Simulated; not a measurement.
# A single-molecule junction: para-terphenylene with thiolate ends, between Au (111) faces with pyramids

Wanted: the relaxed junction, T(E), conductance and thermopower.

The experiment to be reproduced. For 4,4''-tribenzenedithiol between gold the thermopower was measured as +14.2 μV/K at room temperature (Reddy et al., Science (2007), as cited in arXiv:1509.02817).

Calculated with an electronic-structure code; DFT PBE, plane waves, PAW; relaxation of a junction, electrodes held but for their tips, in the first sound run; inputs show where later runs differ.

**1. Set-up**

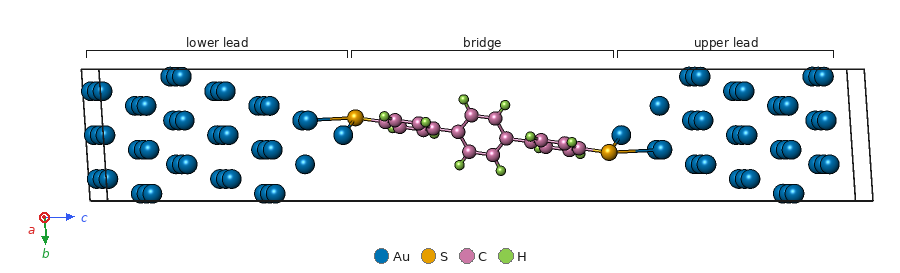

The cell as given, from the side, with the c axis across the page (gold blue, sulfur orange, carbon pink, hydrogen green).

The cell holds 121 atoms: 89 Au, 2 S, 18 C and 12 H. Its edges and angles: a = 8.825 Å, b = 8.825 Å, c = 44.739 Å, α = 90.0°, β = 90.0°, γ = 60.0°. Electrodes: Au (111) 3x3 face with a four-atom pyramid; the apex atoms were set 16.254 Å apart; the free molecule is Sc1ccc(-c2ccc(-c3ccc(S)cc3)cc2)cc1. Regions: lower lead, 49 atoms (49 Au); bridge, 32 atoms (2 S, 18 C and 12 H); upper lead, 40 atoms (40 Au). The structure is stacked along c, and the current runs across the ab planes.

**2. Relaxation of the scattering region**

The bridge and the electrodes' tips relax, while 81 atoms stay at the lead's spacing, so that the ends still repeat as a lead.

Input file input.yaml:

```yaml
crystal:
  lattice:
    - [8.8246926292, 0.0, 0.0]
    - [4.4123463146, 7.6424079975, 0.0]
    - [0.0, 0.0, 44.7389410125]
  atoms:
    - { symbol: Au, position: [0.5, 0.5, 0.0] }
    - { symbol: Au, position: [0.5, 0.833333333, 0.0] }
    - { symbol: Au, position: [0.5, 0.166666667, 0.0] }
    - { symbol: Au, position: [0.833333333, 0.5, 0.0] }
    - { symbol: Au, position: [0.833333333, 0.833333333, 0.0] }
    - { symbol: Au, position: [0.833333333, 0.166666667, 0.0] }
    - { symbol: Au, position: [0.166666667, 0.5, 0.0] }
    - { symbol: Au, position: [0.166666667, 0.833333333, 0.0] }
    - { symbol: Au, position: [0.166666667, 0.166666667, 0.0] }
    - { symbol: Au, position: [0.611111111, 0.611111111, 0.053684264] }
    - { symbol: Au, position: [0.611111111, 0.944444444, 0.053684264] }
    - { symbol: Au, position: [0.611111111, 0.277777778, 0.053684264] }
    - { symbol: Au, position: [0.944444444, 0.611111111, 0.053684264] }
    - { symbol: Au, position: [0.944444444, 0.944444444, 0.053684264] }
    - { symbol: Au, position: [0.944444444, 0.277777778, 0.053684264] }
    - { symbol: Au, position: [0.277777778, 0.611111111, 0.053684264] }
    - { symbol: Au, position: [0.277777778, 0.944444444, 0.053684264] }
    - { symbol: Au, position: [0.277777778, 0.277777778, 0.053684264] }
    - { symbol: Au, position: [0.722222222, 0.722222222, 0.107368528] }
    - { symbol: Au, position: [0.722222222, 0.055555556, 0.107368528] }
    - { symbol: Au, position: [0.722222222, 0.388888889, 0.107368528] }
    - { symbol: Au, position: [0.055555556, 0.722222222, 0.107368528] }
    - { symbol: Au, position: [0.055555556, 0.055555556, 0.107368528] }
    - { symbol: Au, position: [0.055555556, 0.388888889, 0.107368528] }
    - { symbol: Au, position: [0.388888889, 0.722222222, 0.107368528] }
    - { symbol: Au, position: [0.388888889, 0.055555556, 0.107368528] }
    - { symbol: Au, position: [0.388888889, 0.388888889, 0.107368528] }
    - { symbol: Au, position: [0.833333333, 0.833333333, 0.161052792] }
    - { symbol: Au, position: [0.833333333, 0.166666667, 0.161052792] }
    - { symbol: Au, position: [0.833333333, 0.5, 0.161052792] }
[... 85 atom lines left out ...]
    - { symbol: Au, position: [0.055555556, 0.722222222, 0.946315736] }
    - { symbol: Au, position: [0.055555556, 0.055555556, 0.946315736] }
    - { symbol: Au, position: [0.055555556, 0.388888889, 0.946315736] }
    - { symbol: Au, position: [0.388888889, 0.722222222, 0.946315736] }
    - { symbol: Au, position: [0.388888889, 0.055555556, 0.946315736] }
    - { symbol: Au, position: [0.388888889, 0.388888889, 0.946315736] }
kpoints:
  mp_grid: { grid: [2, 2, 1] }
scf:
  occupations: { method: fermi_dirac, width: 0.1 }
hamiltonian:
  xc: pbe
relax:
  constraints:
    - { sites: [0, 1, 2, 3, 4, 5, 6, 7, 8, 9, 10, 11, 12, 13, 14, 15, 16, 17, 18, 19, 20, 21, 22, 23, 24, 25, 26, 27, 28, 29, 30, 31, 32, 33, 34, 35, 36, 37, 38, 39, 40, 41, 42, 43, 44, 85, 86, 87, 88, 89, 90, 91, 92, 93, 94, 95, 96, 97, 98, 99, 100, 101, 102, 103, 104, 105, 106, 107, 108, 109, 110, 111, 112, 113, 114, 115, 116, 117, 118, 119, 120] }
  f_tol: 0.05
  max_steps: 35
```

Run with:

```sh
> dft run input.yaml --threads 16 --pin off --max-ram 61440MiB --backend cuda --events-out ev --progress --plain --runs-dir out
```

Numbers of over 12 decimals in the logs are rounded to 6 here.

What it wrote:

```text
Engine: dft, aarch64-unknown-linux-gnu
Pseudopotentials: kind: paw
Pseudopotential: Au, paw, valence charge 19, recommended cutoff 420 eV (normal), Au.paw
Pseudopotential: S, paw, valence charge 6, recommended cutoff 420 eV (normal), S.paw
Pseudopotential: C, paw, valence charge 4, recommended cutoff 420 eV (normal), C.paw
Pseudopotential: H, paw, valence charge 1, recommended cutoff 420 eV (normal), H.paw
Functional definition: PBE
  parameter kappa = 0.804
  parameter beta = 0.066725
  exchange = pbe_x(kappa = kappa, mu = beta*pi^2/3)
  correlation = pbe_c(beta = beta)
[...]
Crystal: 121 atoms, lattice volume = 3017.279 Å³
Basis set: ecut = 420 eV, 59015 PW (Γ), exchange–correlation on 120×120×600 points (8 copies of the dense FFT grid, shifted against one another)
Bands: 1073, of which v1, the nominal top of the filled ones, is band 894 counted from 1 (893 counted from 0)
Symmetry: 1 space group operations
Space group: P1 (ITA 1), of the structure as read, at distance tolerance 1.4e-4 Å
k-points: 4
Non-local potential: Au, projectors of the file, l = 0: 3, l = 1: 2, l = 2: 2, l = 3: 1
Non-local potential: S, projectors of the file, l = 0: 2, l = 1: 2, l = 2: 2
Non-local potential: C, projectors of the file, l = 0: 2, l = 1: 2, l = 2: 1
Non-local potential: H, projectors of the file, l = 0: 2, l = 1: 1
PAW form: soft (Blöchl's): semilocal exchange-correlation on the pseudo side does not see the compensation charge
PAW one-centre angular grid: Au, 590 points (default); XC on 64 Gauss nodes
PAW one-centre angular grid: S, 110 points (default); XC on 64 Gauss nodes
PAW one-centre angular grid: C, 110 points (default); XC on 64 Gauss nodes
PAW one-centre angular grid: H, 110 points (default); XC on 64 Gauss nodes
Initial density: superposition of atomic densities (neutral atoms: chi_scale 0, normalization atom), corrected by the library's trained network
Initial wavefunctions: pseudopotential atomic-orbital guess
[...]
Functional: x = pbe(κ = 0.804, μ = 0.219515), c = pbe(β = 0.066725)
SCF iter   1: F=—  HF=-1176788.704707 eV  |F-HF|=—  |Δ(HF+E_count)|=         —  Δρ=4.29e-3  dr2=3.47e1  ethr=1.77e-3  ⟨swp⟩=6.0  Hψ=16102  notcnv=0  defer=267
preconditioner: auto → LDOS  [metal: Δε(μ)=0.005 eV  Ē_g=8.964 eV  σ=0.100 eV  W_gap=0.01  n_scr=802 (ndim 8)  ℏωp=22.2 eV  f_vac=0.365  D(μ)=47.67/eV (n_scr^D=258)  β→1.0]
SCF iter   2: F=—  HF=-1176788.415670 eV  |F-HF|=—  |Δ(HF+E_count)|=   2.89e-1  Δρ=5.15e-3  dr2=1.49e1  ethr=1.77e-3  ⟨swp⟩=2.0  Hψ=4943  notcnv=0  defer=459
[...]
SCF iter  10: F=-1176788.057092 eV  HF=-1176788.057117 eV  |F-HF|=2.47e-5  |Δ(HF+E_count)|=   5.22e-6  Δρ=6.23e-6  dr2=2.53e-5  ethr=3.50e-9  ⟨swp⟩=2.0  Hψ=11560  notcnv=0
SCF 1 converged in 10 iterations: F = -1176788.057092 eV  dr2 = 2.53e-5
  greatest PAW one-centre occupation: 1.000 electrons in one spin orbital (limit 2), on the Au atom at site 89 (counted from 0), in its partial waves of l = 0
relax step   1: F+E_penalty+E_count = -1176788.05709210 eV  Δ(F+E_penalty+E_count) = +0.000e0 eV  max|allowed force component| = 1.314e0 eV/Å  Δτ_max = 0.0000 Å  (10 SCF iters, dr2 threshold 6.25e-5 eV, accepted)
[...]
iter 1 solved again at ethr=3.00e-5 eV; its pass at ethr=3.10e-3 eV (dr2=5.35e-1 eV) is discarded
SCF iter   1: F=—  HF=-1176788.987534 eV  |F-HF|=—  |Δ(HF+E_count)|=         —  Δρ=3.80e-3  dr2=3.83e-1  ethr=3.00e-5  ⟨swp⟩=2.0  Hψ=15615  notcnv=0  defer=515
preconditioner: auto → LDOS  [metal: Δε(μ)=0.020 eV  Ē_g=9.168 eV  σ=0.100 eV  W_gap=0.05  n_scr=802 (ndim 8)  ℏωp=22.2 eV  f_vac=0.368  D(μ)=43.79/eV (n_scr^D=202)  β→1.0]
SCF iter   2: F=—  HF=-1176788.987948 eV  |F-HF|=—  |Δ(HF+E_count)|=   4.14e-4  Δρ=2.20e-3  dr2=2.38e-1  ethr=2.14e-5  ⟨swp⟩=3.0  Hψ=8123  notcnv=0  defer=515
[...]
SCF iter   6: F=-1176788.935113 eV  HF=-1176788.935126 eV  |F-HF|=1.30e-5  |Δ(HF+E_count)|=   4.78e-6  Δρ=1.78e-5  dr2=1.86e-5  ethr=5.60e-9  ⟨swp⟩=2.0  Hψ=13637  notcnv=0
SCF 2 converged in 6 iterations: F = -1176788.935113 eV  dr2 = 1.86e-5
relax step   2: F+E_penalty+E_count = -1176788.93511339 eV  Δ(F+E_penalty+E_count) = -8.780e-1 eV  max|allowed force component| = 5.155e-1 eV/Å  Δτ_max = 0.1999 Å  (6 SCF iters, dr2 threshold 1.00e-4 eV, accepted)
[...]
relax step   3: F+E_penalty+E_count = -1176789.28129220 eV  Δ(F+E_penalty+E_count) = -3.462e-1 eV  max|allowed force component| = 2.699e-1 eV/Å  Δτ_max = 0.1950 Å  (6 SCF iters, dr2 threshold 1.66e-5 eV, accepted)
[...]
relax step   4: F+E_penalty+E_count = -1176789.34778025 eV  Δ(F+E_penalty+E_count) = -6.649e-2 eV  max|allowed force component| = 1.255e-1 eV/Å  Δτ_max = 0.0894 Å  (6 SCF iters, dr2 threshold 1.12e-5 eV, accepted)
[...]
relax step   5: F+E_penalty+E_count = -1176789.38493169 eV  Δ(F+E_penalty+E_count) = -3.715e-2 eV  max|allowed force component| = 8.571e-2 eV/Å  Δτ_max = 0.1465 Å  (7 SCF iters, dr2 threshold 3.40e-6 eV, accepted)
[...]
relax step   6: F+E_penalty+E_count = -1176789.39881088 eV  Δ(F+E_penalty+E_count) = -1.388e-2 eV  max|allowed force component| = 1.622e-1 eV/Å  Δτ_max = 0.1742 Å  (9 SCF iters, accepted)
[...]
relax step   7: F+E_penalty+E_count = -1176789.40453750 eV  Δ(F+E_penalty+E_count) = -5.727e-3 eV  max|allowed force component| = 1.242e-1 eV/Å  Δτ_max = 0.0933 Å  (6 SCF iters, dr2 threshold 1.23e-5 eV, accepted)
[...]
relax step   8: F+E_penalty+E_count = -1176789.41159667 eV  Δ(F+E_penalty+E_count) = -7.059e-3 eV  max|allowed force component| = 3.956e-2 eV/Å  Δτ_max = 0.0361 Å  (5 SCF iters, dr2 threshold 9.05e-6 eV, accepted)
[...]
relax step   9: F+E_penalty+E_count = -1176789.41159777 eV  Δ(F+E_penalty+E_count) = -1.099e-6 eV  max|allowed force component| = 3.944e-2 eV/Å  Δτ_max = 0.0000 Å  (4 SCF iters, accepted)
[...]
- { symbol: C, position: [0.525819, 0.522446, 0.530603] }
    - { symbol: C, position: [0.363803, 0.629878, 0.516615] }
    - { symbol: C, position: [0.338569, 0.607836, 0.486709] }
    - { symbol: C, position: [0.552655, 0.545991, 0.562218] }
    - { symbol: C, position: [0.716375, 0.514389, 0.572637] }
    - { symbol: C, position: [0.742283, 0.536070, 0.602533] }
    - { symbol: C, position: [0.603685, 0.591888, 0.623058] }
    - { symbol: C, position: [0.439135, 0.625023, 0.612853] }
    - { symbol: C, position: [0.414891, 0.601984, 0.582960] }
    - { symbol: S, position: [0.641542, 0.629277, 0.660060] }
    - { symbol: H, position: [0.668736, 0.331281, 0.371316] }
    - { symbol: H, position: [0.712474, 0.375282, 0.424511] }
    - { symbol: H, position: [0.175954, 0.525189, 0.443096] }
    - { symbol: H, position: [0.130246, 0.489386, 0.389593] }
    - { symbol: H, position: [0.741755, 0.264315, 0.470736] }
    - { symbol: H, position: [0.786582, 0.303633, 0.523828] }
    - { symbol: H, position: [0.258298, 0.735623, 0.529263] }
    - { symbol: H, position: [0.213471, 0.696303, 0.476172] }
    - { symbol: H, position: [0.824104, 0.474741, 0.556903] }
    - { symbol: H, position: [0.869818, 0.510539, 0.610406] }
    - { symbol: H, position: [0.331324, 0.668661, 0.628683] }
    - { symbol: H, position: [0.287580, 0.624665, 0.575488] }
    - { symbol: Au, position: [0.514255, 0.513116, 0.690364] }
    - { symbol: Au, position: [0.619905, 0.618607, 0.737519] }
    - { symbol: Au, position: [0.275831, 0.601811, 0.735243] }
    - { symbol: Au, position: [0.601663, 0.276637, 0.735226] }
    - { symbol: Au, position: [0.388888889, 0.388889, 0.785262944] }
    - { symbol: Au, position: [0.388889, 0.722222, 0.785262944] }
    - { symbol: Au, position: [0.388889, 0.055555556, 0.785262944] }
    - { symbol: Au, position: [0.722222, 0.388889, 0.785262944] }
    - { symbol: Au, position: [0.722222, 0.722222, 0.785262944] }
    - { symbol: Au, position: [0.722222222, 0.055555556, 0.785262944] }
    - { symbol: Au, position: [0.055556, 0.388889, 0.785262944] }
    - { symbol: Au, position: [0.055556, 0.722222, 0.785262944] }
    - { symbol: Au, position: [0.055556, 0.055555556, 0.785262944] }
    - { symbol: Au, position: [0.500000, 0.5, 0.838947208] }
    - { symbol: Au, position: [0.5, 0.833333, 0.838947208] }
    - { symbol: Au, position: [0.5, 0.166667, 0.838947208] }
    - { symbol: Au, position: [0.833333, 0.5, 0.838947208] }
    - { symbol: Au, position: [0.833333, 0.833333, 0.838947208] }
    - { symbol: Au, position: [0.833333333, 0.166667, 0.838947208] }
    - { symbol: Au, position: [0.166667, 0.5, 0.838947208] }
    - { symbol: Au, position: [0.166666667, 0.833333, 0.838947208] }
    - { symbol: Au, position: [0.166667, 0.166667, 0.838947208] }
    - { symbol: Au, position: [0.611111111, 0.611111, 0.892631472] }
    - { symbol: Au, position: [0.611111, 0.944444, 0.892631472] }
    - { symbol: Au, position: [0.611111, 0.277778, 0.892631472] }
    - { symbol: Au, position: [0.944444, 0.611111, 0.892631472] }
    - { symbol: Au, position: [0.944444, 0.944444, 0.892631472] }
    - { symbol: Au, position: [0.944444, 0.277778, 0.892631472] }
    - { symbol: Au, position: [0.277777778, 0.611111, 0.892631472] }
    - { symbol: Au, position: [0.277778, 0.944444, 0.892631472] }
    - { symbol: Au, position: [0.277778, 0.277778, 0.892631472] }
    - { symbol: Au, position: [0.722222, 0.722222, 0.946315736] }
    - { symbol: Au, position: [0.722222222, 0.055555556, 0.946315736] }
    - { symbol: Au, position: [0.722222, 0.388889, 0.946315736] }
    - { symbol: Au, position: [0.055556, 0.722222, 0.946315736] }
    - { symbol: Au, position: [0.055556, 0.055555556, 0.946315736] }
    - { symbol: Au, position: [0.055556, 0.388889, 0.946315736] }
    - { symbol: Au, position: [0.388889, 0.722222, 0.946315736] }
    - { symbol: Au, position: [0.388889, 0.055555556, 0.946315736] }
    - { symbol: Au, position: [0.388888889, 0.388889, 0.946315736] }
```

Wall time 25 s (1 × NVIDIA GB200 with 16 threads of Arm Neoverse V2, shared host); peak memory 2.3 GiB.

This run has no spin polarisation although its electron count is odd.

Step by step:

| step | energy less that of the first step (eV) | largest force component (eV/Å) |
| --- | --- | --- |
| 1 | 0.0000 | 1.3139 |
| 2 | -0.8780 | 0.5155 |
| 3 | -1.2242 | 0.2699 |
| 4 | -1.2907 | 0.1255 |
| 5 | -1.3278 | 0.0857 |
| 6 | -1.3417 | 0.1622 |
| 7 | -1.3474 | 0.1242 |
| 8 | -1.3545 | 0.0396 |
| 9 | -1.3545 | 0.0394 |

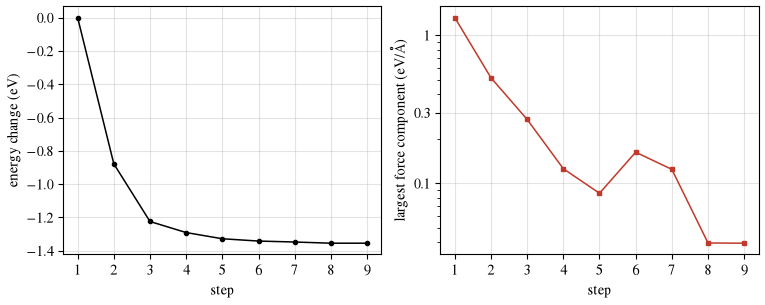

Energy and largest force along the relaxation.

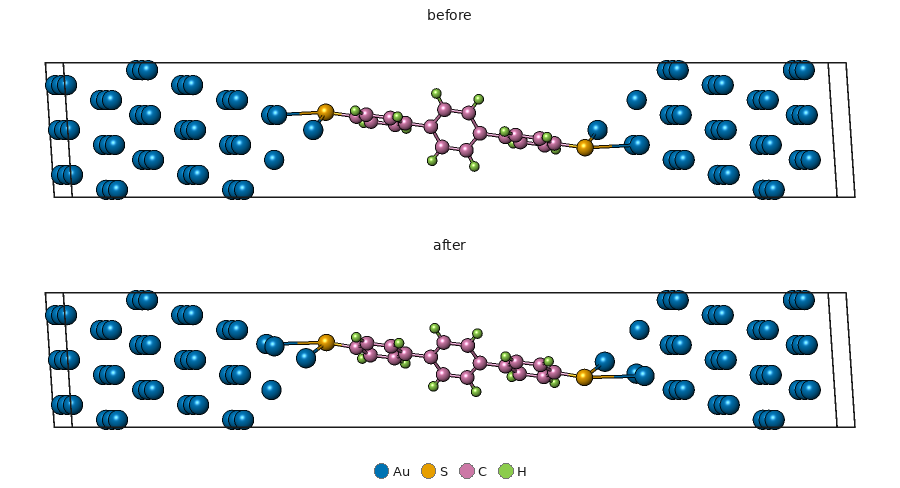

The structure before and after the relaxation, drawn at the same scale.

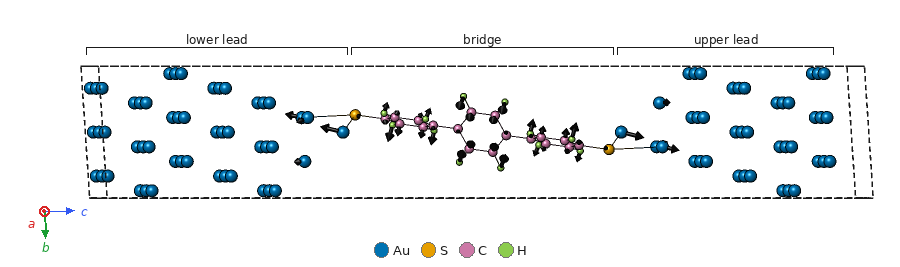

Displacements in the relaxation, exaggerated; the longest in the cell stands for 0.50 Å.

The atoms that moved most (Å):

| atom | dx | dy | dz | length |
| --- | --- | --- | --- | --- |
| H74 | 0.396 | 0.271 | -0.143 | 0.501 |
| H76 | -0.396 | -0.271 | 0.143 | 0.501 |
| H75 | 0.357 | 0.244 | -0.115 | 0.447 |
| H77 | -0.357 | -0.244 | 0.115 | 0.447 |
| Au49 | -0.184 | -0.100 | -0.390 | 0.442 |
| Au82 | 0.184 | 0.100 | 0.390 | 0.442 |
| H73 | 0.139 | 0.327 | -0.104 | 0.370 |
| H79 | -0.139 | -0.326 | 0.104 | 0.370 |

This step gave:

```
energy at zero smearing : -1176788.6935 eV
```

The largest force component on a free atom ends at 0.039 eV/Å, under the limit of 0.05. The apex atoms end 17.04 Å apart, and their nearest bridge atoms lie at 2.30 Å (Au–S) and 2.30 Å (Au–S).

[end of part 1 of 3]

[Logs are printed without paths, hosts, clocks, repeated set-up lines and the standing remarks that a program may print on its own settings, such as how far it seeks lower states.]

[Hosts, paths, dates, database ids (printed as entryN), source tags and the programs' standing remarks are cut or masked in the printed files.]
